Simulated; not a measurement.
# PF2: from a guess to a relaxed structure, part 2 of 3

The task: take a trial cell of PF2 to zero force and stress.

DFT PBE+D3(BJ), scalar-relativistic, plane waves, PAW. The steps go on from the part before.

**4. A loose first relaxation**

File input.yaml:

```yaml
crystal:
  lattice:
    - [2.30311821, 0.0, 0.0]
    - [-1.1515591, 1.99455887, 0.0]
    - [0.0, 0.0, 12.53833318]
  atoms:
    - { symbol: P, position: [0.0, 0.0, 0.0] }
    - { symbol: F, position: [0.33333333, 0.66666667, 0.08949298] }
    - { symbol: F, position: [0.33333333, 0.66666667, 0.91050702] }
basis:
  ecutwfc: 420
kpoints:
  mp_grid: { grid: [12, 12, 2] }
hamiltonian:
  xc: pbe
  dispersion: d3bj
scf:
  occupations: { method: gaussian, width: 0.1 }
  lower_state_search: "off"
output:
  forces: true
  stress: true
  eigenvalues: true
relax:
  adjacent_minimum: "off"
  f_tol: 0.04
  max_steps: 70
  cell: { stress_tol: 0.4 }
```

Started as:

```sh
dft run input.yaml --threads 1 --pin off --max-ram 2560MiB --backend cpu --events-out ev --progress --plain --runs-dir out
```

Output:

```text
Warning: RAYON_NUM_THREADS=1 ignored (pool sized by the plan → 1); use --threads N
Engine: dft, x86_64-unknown-linux-gnu
Pseudopotentials: kind: paw
Pseudopotential: P, paw, valence charge 5, recommended cutoff 420 eV (normal), P.paw
Pseudopotential: F, paw, valence charge 7, recommended cutoff 420 eV (normal), F.paw
Functional definition: PBE
  parameter kappa = 0.804
  parameter beta = 0.06672455060314922
  exchange = pbe_x(kappa = kappa, mu = beta*pi^2/3)
  correlation = pbe_c(beta = beta)
Crystal: 3 atoms, lattice volume = 57.597 Å³
Basis set: ecut = 420 eV, 1097 PW (Γ), exchange–correlation on 32×32×180 points (8 copies of the dense FFT grid, shifted against one another)
Bands: 14, of which v1, the nominal top of the filled ones, is band 10 counted from 1 (9 counted from 0)
Symmetry: 12 space group operations
Space group: P-6m2 (ITA 187), of the structure as read, at distance tolerance 3.9e-5 Å
k-points: 38 of 288 (time reversal used)
Non-local potential: P, projectors of the file, l = 0: 2, l = 1: 2, l = 2: 2
Non-local potential: F, projectors of the file, l = 0: 2, l = 1: 2, l = 2: 1
PAW form: soft (Blöchl's): semilocal exchange-correlation on the pseudo side does not see the compensation charge
PAW one-centre angular grid: P, 110 points (default); XC on 64 Gauss nodes
PAW one-centre angular grid: F, 110 points (default); XC on 64 Gauss nodes
Initial density: superposition of atomic densities (neutral atoms: chi_scale 0, normalization atom), corrected by the library's trained network
Initial wavefunctions: pseudopotential atomic-orbital guess
Functional: x = pbe(κ = 0.804, μ = 0.2195149727645171), c = pbe(β = 0.06672455060314922)
SCF iter   1: F=—  HF=-2361.540396 eV  |F-HF|=—  |Δ(HF+E_count)|=         —  Δρ=2.26e-2  dr2=1.05e-1  ethr=1.77e-3  ⟨swp⟩=8.9  Hψ=4458  notcnv=0
preconditioner: auto → LDOS  [insulator: Δε(μ)=0.191 eV  Ē_g=20.856 eV  σ=0.100 eV  W_gap=0.77  n_scr=8 (ndim 8)  ℏωp=21.2 eV  f_vac=0.601  D(μ)=0.41/eV (n_scr^D=4)  ε∞_Penn≈2.0  β→1.0]
SCF iter   2: F=—  HF=-2361.519667 eV  |F-HF|=—  |Δ(HF+E_count)|=   2.07e-2  Δρ=9.63e-3  dr2=2.49e-2  ethr=5.53e-4  ⟨swp⟩=4.0  Hψ=1679  notcnv=0  defer=16
SCF iter   3: F=—  HF=-2361.511785 eV  |F-HF|=—  |Δ(HF+E_count)|=   7.88e-3  Δρ=2.00e-3  dr2=1.76e-3  ethr=1.31e-4  ⟨swp⟩=3.3  Hψ=1332  notcnv=0  defer=16
SCF iter   4: F=—  HF=-2361.511320 eV  |F-HF|=—  |Δ(HF+E_count)|=   4.65e-4  Δρ=3.59e-4  dr2=3.67e-5  ethr=9.26e-6  ⟨swp⟩=2.6  Hψ=1150  notcnv=0  defer=16
SCF iter   5: F=—  HF=-2361.511296 eV  |F-HF|=—  |Δ(HF+E_count)|=   2.36e-5  Δρ=5.33e-5  dr2=1.30e-6  ethr=1.93e-7  ⟨swp⟩=3.0  Hψ=1159  notcnv=0  defer=15
iter 6 did not close the SCF: its close was put off until two iterations running show no level that it waits for move by more than its bar (scf_convergence_deferred on its scf_iter line)
SCF iter   6: F=-2361.511299 eV  HF=-2361.511299 eV  |F-HF|=1.48e-7  |Δ(HF+E_count)|=   2.50e-6  Δρ=6.95e-6  dr2=1.06e-8  ethr=5.26e-10  ⟨swp⟩=12.8  Hψ=3948  notcnv=0
iter 7 did not close the SCF: its close was put off until two iterations running show no level that it waits for move by more than its bar (scf_convergence_deferred on its scf_iter line)
SCF iter   7: F=-2361.511299 eV  HF=-2361.511299 eV  |F-HF|=4.10e-9  |Δ(HF+E_count)|=   1.54e-7  Δρ=9.32e-7  dr2=2.90e-10  ethr=5.59e-11  ⟨swp⟩=5.2  Hψ=2771  notcnv=0
SCF iter   8: F=-2361.511299 eV  HF=-2361.511299 eV  |F-HF|=4.09e-11  |Δ(HF+E_count)|=   3.97e-9  Δρ=5.77e-8  dr2=8.70e-13  ethr=1.52e-12  ⟨swp⟩=3.6  Hψ=2493  notcnv=0
SCF 1 converged in 8 iterations: F = -2361.511299 eV  dr2 = 8.70e-13
relax step   1: F+E_penalty+E_count = -2361.51129885 eV  Δ(F+E_penalty+E_count) = +0.000e0 eV  max|allowed force component| = 1.557e1 eV/Å  Δτ_max = 0.0000 Å  P = +81.036 GPa  Ω = 57.597 Å³  (8 SCF iters, dr2 threshold 1.00e-7 eV, accepted)
[... from here on, the SCF cycles and remarks between the steps are left out ...]
relax step   2: F+E_penalty+E_count = -2366.20017497 eV  Δ(F+E_penalty+E_count) = -4.689e0 eV  max|allowed force component| = 8.713e0 eV/Å  Δτ_max = 0.1170 Å  P = +42.193 GPa  Ω = 63.325 Å³  energy of the carried Pulay correction = -1.087e-2 eV  (10 SCF iters, dr2 threshold 3.00e-7 eV, accepted)
relax step   3: F+E_penalty+E_count = -2368.72562154 eV  Δ(F+E_penalty+E_count) = -2.525e0 eV  max|allowed force component| = 3.086e0 eV/Å  Δτ_max = 0.1012 Å  P = +13.658 GPa  Ω = 71.243 Å³  energy of the carried Pulay correction = -2.431e-2 eV  (9 SCF iters, dr2 threshold 3.00e-7 eV, accepted)
relax step   4: F+E_penalty+E_count = -2369.22991725 eV  Δ(F+E_penalty+E_count) = -5.043e-1 eV  max|allowed force component| = 1.020e0 eV/Å  Δτ_max = 0.1021 Å  P = +0.930 GPa  Ω = 75.748 Å³  energy of the carried Pulay correction = -3.126e-2 eV  (8 SCF iters, dr2 threshold 3.00e-7 eV, accepted)
relax step   5: F+E_penalty+E_count = -2369.34364695 eV  Δ(F+E_penalty+E_count) = -1.137e-1 eV  max|allowed force component| = 4.023e-1 eV/Å  Δτ_max = 0.1244 Å  P = +1.514 GPa  Ω = 70.316 Å³  energy of the carried Pulay correction = -2.282e-2 eV  (8 SCF iters, dr2 threshold 3.00e-7 eV, accepted)
relax step   6: F+E_penalty+E_count = -2369.38005180 eV  Δ(F+E_penalty+E_count) = -3.640e-2 eV  max|allowed force component| = 2.027e-1 eV/Å  Δτ_max = 0.0979 Å  P = +1.094 GPa  Ω = 66.991 Å³  energy of the carried Pulay correction = -1.730e-2 eV  (7 SCF iters, dr2 threshold 3.00e-7 eV, accepted)
relax step   7: F+E_penalty+E_count = -2369.40314771 eV  Δ(F+E_penalty+E_count) = -2.310e-2 eV  max|allowed force component| = 1.092e-1 eV/Å  Δτ_max = 0.1005 Å  P = +0.757 GPa  Ω = 63.734 Å³  energy of the carried Pulay correction = -1.161e-2 eV  (6 SCF iters, dr2 threshold 3.00e-7 eV, accepted)
relax step   8: F+E_penalty+E_count = -2369.42046625 eV  Δ(F+E_penalty+E_count) = -1.732e-2 eV  max|allowed force component| = 4.530e-2 eV/Å  Δτ_max = 0.1098 Å  P = +0.324 GPa  Ω = 60.503 Å³  energy of the carried Pulay correction = -5.645e-3 eV  (6 SCF iters, dr2 threshold 3.00e-7 eV, accepted)
relax step   9: F+E_penalty+E_count = -2369.43211921 eV  Δ(F+E_penalty+E_count) = -1.165e-2 eV  max|allowed force component| = 1.481e-1 eV/Å  Δτ_max = 0.1060 Å  P = +0.539 GPa  Ω = 57.275 Å³  energy of the carried Pulay correction = +6.431e-4 eV  (6 SCF iters, dr2 threshold 3.00e-7 eV, accepted)
relax step  10: F+E_penalty+E_count = -2369.41474681 eV  Δ(F+E_penalty+E_count) = +1.737e-2 eV  max|allowed force component| = 3.795e-1 eV/Å  Δτ_max = 0.1749 Å  P = -4.072 GPa  Ω = 55.250 Å³  energy of the carried Pulay correction = +4.774e-3 eV  (8 SCF iters, dr2 threshold 3.00e-7 eV, rejected (line search))
relax step  11: F+E_penalty+E_count = -2369.43947681 eV  Δ(F+E_penalty+E_count) = -7.358e-3 eV  max|allowed force component| = 7.933e-2 eV/Å  Δτ_max = 0.0880 Å  P = -0.230 GPa  Ω = 55.367 Å³  energy of the carried Pulay correction = +4.531e-3 eV  (9 SCF iters, accepted)
relax step  12: F+E_penalty+E_count = -2369.44446918 eV  Δ(F+E_penalty+E_count) = -4.992e-3 eV  max|allowed force component| = 8.190e-2 eV/Å  Δτ_max = 0.0500 Å  P = +0.055 GPa  Ω = 53.927 Å³  energy of the carried Pulay correction = +7.551e-3 eV  (6 SCF iters, dr2 threshold 3.00e-7 eV, accepted)
relax step  13: F+E_penalty+E_count = -2369.45206971 eV  Δ(F+E_penalty+E_count) = -7.601e-3 eV  max|allowed force component| = 1.049e-1 eV/Å  Δτ_max = 0.1005 Å  P = +0.202 GPa  Ω = 51.475 Å³  energy of the carried Pulay correction = +1.288e-2 eV  (7 SCF iters, dr2 threshold 3.00e-7 eV, accepted)
relax step  14: F+E_penalty+E_count = -2369.46158391 eV  Δ(F+E_penalty+E_count) = -9.514e-3 eV  max|allowed force component| = 9.516e-2 eV/Å  Δτ_max = 0.1269 Å  P = +0.480 GPa  Ω = 48.634 Å³  energy of the carried Pulay correction = +1.937e-2 eV  (6 SCF iters, dr2 threshold 3.00e-7 eV, accepted)
relax step  15: F+E_penalty+E_count = -2369.47118460 eV  Δ(F+E_penalty+E_count) = -9.601e-3 eV  max|allowed force component| = 8.615e-2 eV/Å  Δτ_max = 0.1358 Å  P = +0.519 GPa  Ω = 46.005 Å³  energy of the carried Pulay correction = +2.568e-2 eV  (6 SCF iters, dr2 threshold 3.00e-7 eV, accepted)
relax step  16: F+E_penalty+E_count = -2369.48552764 eV  Δ(F+E_penalty+E_count) = -1.434e-2 eV  max|allowed force component| = 1.200e-1 eV/Å  Δτ_max = 0.1931 Å  P = +0.482 GPa  Ω = 42.732 Å³  energy of the carried Pulay correction = +3.401e-2 eV  (6 SCF iters, dr2 threshold 3.00e-7 eV, accepted)
relax step  17: F+E_penalty+E_count = -2369.50234440 eV  Δ(F+E_penalty+E_count) = -1.682e-2 eV  max|allowed force component| = 1.391e-3 eV/Å  Δτ_max = 0.1996 Å  P = -0.385 GPa  Ω = 40.046 Å³  energy of the carried Pulay correction = +4.127e-2 eV  (6 SCF iters, dr2 threshold 3.00e-7 eV, accepted)
relax step  18: F+E_penalty+E_count = -2369.47261295 eV  Δ(F+E_penalty+E_count) = +2.973e-2 eV  max|allowed force component| = 8.958e-1 eV/Å  Δτ_max = 0.1623 Å  P = +6.000 GPa  Ω = 36.360 Å³  energy of the carried Pulay correction = +5.189e-2 eV  (6 SCF iters, dr2 threshold 3.00e-7 eV, rejected (line search))
relax step  19: F+E_penalty+E_count = -2369.51060930 eV  Δ(F+E_penalty+E_count) = -8.265e-3 eV  max|allowed force component| = 2.331e-2 eV/Å  Δτ_max = 0.0945 Å  P = -0.494 GPa  Ω = 38.806 Å³  energy of the carried Pulay correction = +4.475e-2 eV  (7 SCF iters, accepted)
relax step  20: F+E_penalty+E_count = -2369.51936387 eV  Δ(F+E_penalty+E_count) = -8.755e-3 eV  max|allowed force component| = 1.691e-2 eV/Å  Δτ_max = 0.0974 Å  P = -0.199 GPa  Ω = 37.500 Å³  energy of the carried Pulay correction = +4.852e-2 eV  (5 SCF iters, dr2 threshold 3.00e-7 eV, accepted)
relax step  21: F+E_penalty+E_count = -2369.52654945 eV  Δ(F+E_penalty+E_count) = -7.186e-3 eV  max|allowed force component| = 7.325e-2 eV/Å  Δτ_max = 0.1463 Å  P = +0.564 GPa  Ω = 35.651 Å³  energy of the carried Pulay correction = +5.403e-2 eV  (7 SCF iters, accepted)
relax step  22: F+E_penalty+E_count = -2369.44786800 eV  Δ(F+E_penalty+E_count) = +7.868e-2 eV  max|allowed force component| = 9.469e-1 eV/Å  Δτ_max = 0.1969 Å  P = -7.628 GPa  Ω = 35.723 Å³  energy of the carried Pulay correction = +5.381e-2 eV  (6 SCF iters, dr2 threshold 3.00e-7 eV, rejected (line search))
relax step  23: F+E_penalty+E_count = -2369.52635171 eV  Δ(F+E_penalty+E_count) = +1.977e-4 eV  max|allowed force component| = 1.704e-3 eV/Å  Δτ_max = 0.0241 Å  P = -0.008 GPa  Ω = 36.047 Å³  energy of the carried Pulay correction = +5.283e-2 eV  (7 SCF iters, accepted)
relax step  24: F+E_penalty+E_count = -2369.67485005 eV  Δ(F+E_penalty+E_count) = -1.485e-1 eV  max|allowed force component| = 1.758e-2 eV/Å  Δτ_max = 0.0000 Å  P = +5.084 GPa  Ω = 36.047 Å³  stress off target by 7.64e0 GPa  SCF on the basis re-selected at this cell (its energy is not comparable with the rows above)  (6 SCF iters)
relax step  25: F+E_penalty+E_count = -2369.72214152 eV  Δ(F+E_penalty+E_count) = -4.729e-2 eV  max|allowed force component| = 1.473e-2 eV/Å  Δτ_max = 0.0060 Å  P = +2.107 GPa  Ω = 37.143 Å³  energy of the carried Pulay correction = -4.761e-3 eV  (5 SCF iters, dr2 threshold 3.00e-7 eV, accepted)
relax step  26: F+E_penalty+E_count = -2369.73230514 eV  Δ(F+E_penalty+E_count) = -1.016e-2 eV  max|allowed force component| = 3.369e-2 eV/Å  Δτ_max = 0.0032 Å  P = -0.119 GPa  Ω = 38.117 Å³  energy of the carried Pulay correction = -8.857e-3 eV  (5 SCF iters, dr2 threshold 3.00e-7 eV, accepted)
relax step  27: F+E_penalty+E_count = -2369.73295339 eV  Δ(F+E_penalty+E_count) = -6.482e-4 eV  max|allowed force component| = 4.462e-3 eV/Å  Δτ_max = 0.0104 Å  P = +0.030 GPa  Ω = 37.994 Å³  energy of the carried Pulay correction = -8.411e-3 eV  (4 SCF iters, dr2 threshold 3.00e-7 eV, accepted)
relax step  28: F+E_penalty+E_count = -2369.74988376 eV  Δ(F+E_penalty+E_count) = -1.693e-2 eV  max|allowed force component| = 2.297e-3 eV/Å  Δτ_max = 0.0000 Å  P = +0.818 GPa  Ω = 37.994 Å³  stress off target by 1.12e0 GPa  SCF on the basis re-selected at this cell (its energy is not comparable with the rows above)  (6 SCF iters)
relax step  29: F+E_penalty+E_count = -2369.74986318 eV  Δ(F+E_penalty+E_count) = +2.058e-5 eV  max|allowed force component| = 7.716e-3 eV/Å  Δτ_max = 0.0103 Å  P = +0.143 GPa  Ω = 38.473 Å³  energy of the carried Pulay correction = -1.996e-3 eV  (4 SCF iters, dr2 threshold 3.00e-7 eV, accepted)
relax step  30: F+E_penalty+E_count = -2369.75200000 eV  Δ(F+E_penalty+E_count) = -2.137e-3 eV  max|allowed force component| = 7.118e-3 eV/Å  Δτ_max = 0.0000 Å  P = +0.178 GPa  Ω = 38.473 Å³  stress off target by 2.11e-1 GPa  SCF on the basis re-selected at this cell (its energy is not comparable with the rows above)  (4 SCF iters)
basis re-selected at this cell: Δ(F+E_penalty+E_count) = -2.137e-3 eV, ΔP = +0.035 GPa vs the last step (what re-selecting the basis moved, of the pressure what is left beyond the Pulay correction that the steps carried, after the strain that the cell walked since its last selection, with what the two solves' SCF thresholds leave and, on support functions, any second-order correction that the steps lacked; it is no measure of the basis error at this ecutwfc). This SCF's stress stands 2.11e-1 GPa from its target on what of the cell is left free (relax.cell.stress_tol is 4.00e-1 GPa) and its largest allowed force component is 7.12e-3 eV/Å (relax.f_tol is 4.00e-2 eV/Å): within both
SCF converged after 4 iterations
Free energy (F): -2369.752000 eV
Harris-Foulkes:  -2369.752000 eV  (|F-HF|=2.94e-9)
Internal energy: -2369.749982 eV  (E = F + TS)
E sigma→0 (E₀):  -2369.750991 eV
Entropy (-TS):   -0.002018 eV (-0.673 meV/atom)
Fermi energy:    4.344607 eV
--- Per-component energies (eV) ---
  E_band       = -85.441060
  E_kinetic    = 476.592488
  E_local      = -1323.951971  (includes V_loc(G=0)·N_el)
  E_nonlocal   = 180.275791
  E_hartree    = 490.682070
  E_xc         = -218.309980
  E_vxc        = -261.922856  (∫ρ·V_xc dr)
  E_paw        = -968.739641  (= ΣΔE_a)
  E_vpaw       = -137.802349  (= ΣTr[D̂ρ^β])
  E_aug_tail   = 0.004053  (compensation charges beyond the density's cutoff)
  E_ewald      = -1005.907816
  E_disp       = -0.394977  (pairwise vdW)
  E_smearing   = -0.002018  (= −TS)
  E_closure    = 0.000000  (closes the sum)
  Σ components = -2369.752000   (vs F -2369.752000, Δ=0.00e0)
--- Forces (eV/Å), atoms counted from 1 ---
  atom   1  P     -0.00000000    -0.00000000     0.00000000
  atom   2  F     -0.00000000    -0.00000000    -0.00711836
  atom   3  F     -0.00000000    -0.00000000     0.00711836
  max |Σ_I F_I| component: 2.96e-16 eV/Å
--- Stress (GPa, compression-positive) ---
        0.210676       0.000000      -0.000000
        0.000000       0.210676       0.000000
       -0.000000       0.000000       0.112956
  P = ⅓ Tr σ = 0.1781 GPa (1.781 kbar)
--- Band table (eV; the first three rows and the last of 38) ---
  k-point 0: bands = ["-19.4680", "-18.9632", "-8.3042", "-0.8026", "0.9411", "0.9411", "1.1984", "1.1984", "1.4878", "6.3370", "10.1043", "10.1043", "12.6310", "15.3073"]
  k-point 1: bands = ["-19.4120", "-19.0285", "-8.2224", "-1.3030", "0.9727", "0.9727", "1.1654", "1.1654", "2.1948", "5.8900", "10.1083", "10.1083", "13.5839", "14.3745"]
  k-point 2: bands = ["-19.4156", "-18.9248", "-8.1999", "-0.7921", "0.4783", "0.8802", "0.9671", "1.1599", "1.7747", "6.5550", "9.2173", "9.8827", "12.8851", "15.4282"]
  k-point 37: bands = ["-18.4647", "-18.3232", "-5.0098", "-2.4922", "-2.1231", "-1.6436", "-0.7103", "0.0849", "2.2908", "3.4959", "6.0663", "8.4912", "15.7939", "19.0512"]
--- Relaxed structure (27 steps of the walk, 24 accepted, 3 SCFs on fresh bases) ---
  F+E_penalty+E_count = -2369.75200000 eV   max|allowed force component| = 7.118e-3 eV/Å   (the final SCF, on the basis selected at the relaxed cell)
  cell:  # Å, volume = 38.4733 Å³
    - [2.748383020167338, -3.4448506942242266e-9, 1.4387341093179317e-17]
    - [-1.3741915071003408, 2.3801695165171393, -7.19367053097242e-18]
    - [7.832566985449866e-17, -1.7371251562631588e-32, 5.881311555765561]
  atoms:
    - { symbol: P, position: [3.7007434429898756e-17, 3.2895496857430804e-17, -3.6894292110934976e-19] }
    - { symbol: F, position: [0.33333333333333337, 0.6666666666666666, 0.2545744658697214] }
    - { symbol: F, position: [0.3333333333333334, 0.6666666666666666, 0.7454255341302787] }
```

Wall time 2.4 min (1 thread of Intel Xeon at 2.70GHz, shared host); peak memory 0.37 GiB.

Step by step:

```csv
step,energy from step 1 (eV/cell),largest force component (eV/Å),pressure (GPa),volume (Å³)
1,0.0000,15.5731,81.04,57.60
2,-4.6889,8.7127,42.19,63.32
3,-7.2143,3.0862,13.66,71.24
4,-7.7186,1.0198,0.93,75.75
5,-7.8323,0.4023,1.51,70.32
6,-7.8688,0.2027,1.09,66.99
7,-7.8918,0.1092,0.76,63.73
8,-7.9092,0.0453,0.32,60.50
9,-7.9208,0.1481,0.54,57.28
10,-7.9034,0.3795,-4.07,55.25
11,-7.9282,0.0793,-0.23,55.37
12,-7.9332,0.0819,0.06,53.93
13,-7.9408,0.1049,0.20,51.47
14,-7.9503,0.0952,0.48,48.63
15,-7.9599,0.0861,0.52,46.00
16,-7.9742,0.1200,0.48,42.73
17,-7.9910,0.0014,-0.39,40.05
18,-7.9613,0.8958,6.00,36.36
19,-7.9993,0.0233,-0.49,38.81
20,-8.0081,0.0169,-0.20,37.50
21,-8.0153,0.0732,0.56,35.65
22,-7.9366,0.9469,-7.63,35.72
23,-8.0151,0.0017,-0.01,36.05
24,-8.1636,0.0176,5.08,36.05
25,-8.2108,0.0147,2.11,37.14
26,-8.2210,0.0337,-0.12,38.12
27,-8.2217,0.0045,0.03,37.99
28,-8.2386,0.0023,0.82,37.99
29,-8.2386,0.0077,0.14,38.47
30,-8.2407,0.0071,0.18,38.47
```

Step 1 is the start. Steps 24, 28, 30 each repeat the geometry before them on a plane-wave basis chosen anew, so the energy can jump there without any move. Steps 10, 18, 22 were tried and not accepted.

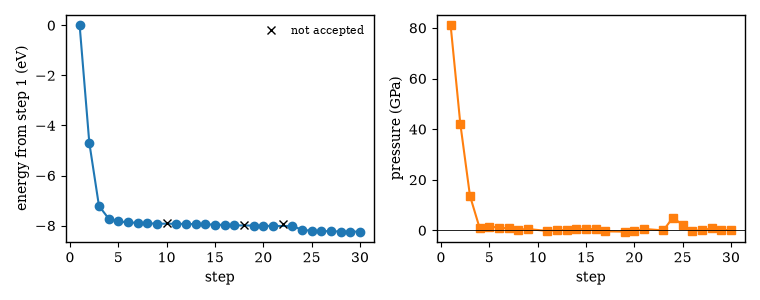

Energy and pressure along the relaxation.

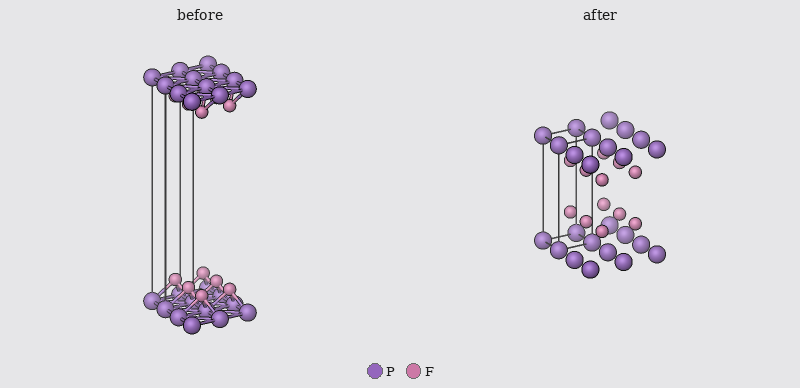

The structure before (left) and after (right) the relaxation, drawn at the same scale.

|  | before | after | change |
| --- | --- | --- | --- |
| a (Å) | 2.303 | 2.748 | +19.3 % |
| b (Å) | 2.303 | 2.748 | +19.3 % |
| c (Å) | 12.538 | 5.881 | -53.1 % |
| volume (Å³/atom) | 19.20 | 12.82 | -33.2 % |
| shortest distance (Å) | 1.740 | 2.182 | +25.4 % |
| space group (0.01 Å) | P-6m2 | P-6m2 | same |

The run keeps the 12 symmetry operations of the start, so it could not have lowered the symmetry.

**5. Another rough relaxation**

The end of the coarse run is made exact in the group found at a tolerance of 0.06 Å and reduced to its primitive cell.

File input.yaml:

```yaml
crystal:
  lattice:
    - [2.7483830202, 0.0, 0.0]
    - [-1.3741915101, 2.3801695148, 0.0]
    - [0.0, 0.0, 5.8813115558]
  atoms:
    - { symbol: P, position: [0.0, 0.0, 0.0] }
    - { symbol: F, position: [0.3333333333, 0.6666666667, 0.2545744659] }
    - { symbol: F, position: [0.3333333333, 0.6666666667, 0.7454255341] }
basis:
  ecutwfc: 420
kpoints:
  mp_grid: { grid: [6, 6, 4] }
hamiltonian:
  xc: pbe
  dispersion: d3bj
scf:
  occupations: { method: gaussian, width: 0.1 }
  lower_state_search: "off"
output:
  forces: true
  stress: true
  eigenvalues: true
relax:
  adjacent_minimum: "off"
  f_tol: 0.04
  max_steps: 70
  cell: { stress_tol: 0.4 }
```

Started as:

```sh
dft run input.yaml --threads 1 --pin off --max-ram 2560MiB --backend cpu --events-out ev --progress --plain --runs-dir out
```

Output (excerpt; [...] marks lines left out):

```text
Warning: RAYON_NUM_THREADS=1 ignored (pool sized by the plan → 1); use --threads N
[...]
[... 4 set-up lines as earlier in the session ...]
[...]
Crystal: 3 atoms, lattice volume = 38.473 Å³
[...]
  F+E_penalty+E_count = -2369.74712379 eV   max|allowed force component| = 8.631e-3 eV/Å   (the final SCF, on the basis selected at the relaxed cell)
  cell:  # Å, volume = 38.4733 Å³
    - [2.7483830201867208, 0.0, 0.0]
    - [-1.3741915100933604, 2.3801695148115, 0.0]
    - [0.0, 0.0, 5.8813115558]
  atoms:
    - { symbol: P, position: [0.0, -2.8783559898885975e-17, 0.0] }
    - { symbol: F, position: [0.3333333333333333, 0.6666666666666666, 0.2545744659] }
    - { symbol: F, position: [0.3333333333333333, 0.6666666666666666, 0.7454255341] }
```

It took 2.6 s on 1 thread of Intel Xeon at 2.70GHz, shared host; peak memory 0.31 GiB.

Step by step:

```
step  E - E(step 1) (eV/cell)  largest force component (eV/Å)  pressure (GPa)  volume (Å³)
   1                   0.0000                          0.0086            0.23        38.47
   2                   0.0000                          0.0086            0.23        38.47
```

Step 1 is the start. Step 2 repeats the geometry before it on a plane-wave basis chosen anew for that cell, so its energy need not be comparable with the rows above.

|  | before | after | change |
| --- | --- | --- | --- |
| a (Å) | 2.748 | 2.748 | 0.0 % |
| b (Å) | 2.748 | 2.748 | 0.0 % |
| c (Å) | 5.881 | 5.881 | 0.0 % |
| volume (Å³/atom) | 12.82 | 12.82 | 0.0 % |
| shortest distance (Å) | 2.182 | 2.182 | 0.0 % |
| space group (0.01 Å) | P-6m2 | P-6m2 | same |

Forces and stress were held to the start's 12 operations: a distortion of lower symmetry was not tested.

(Part 2 of 3 ends here.)
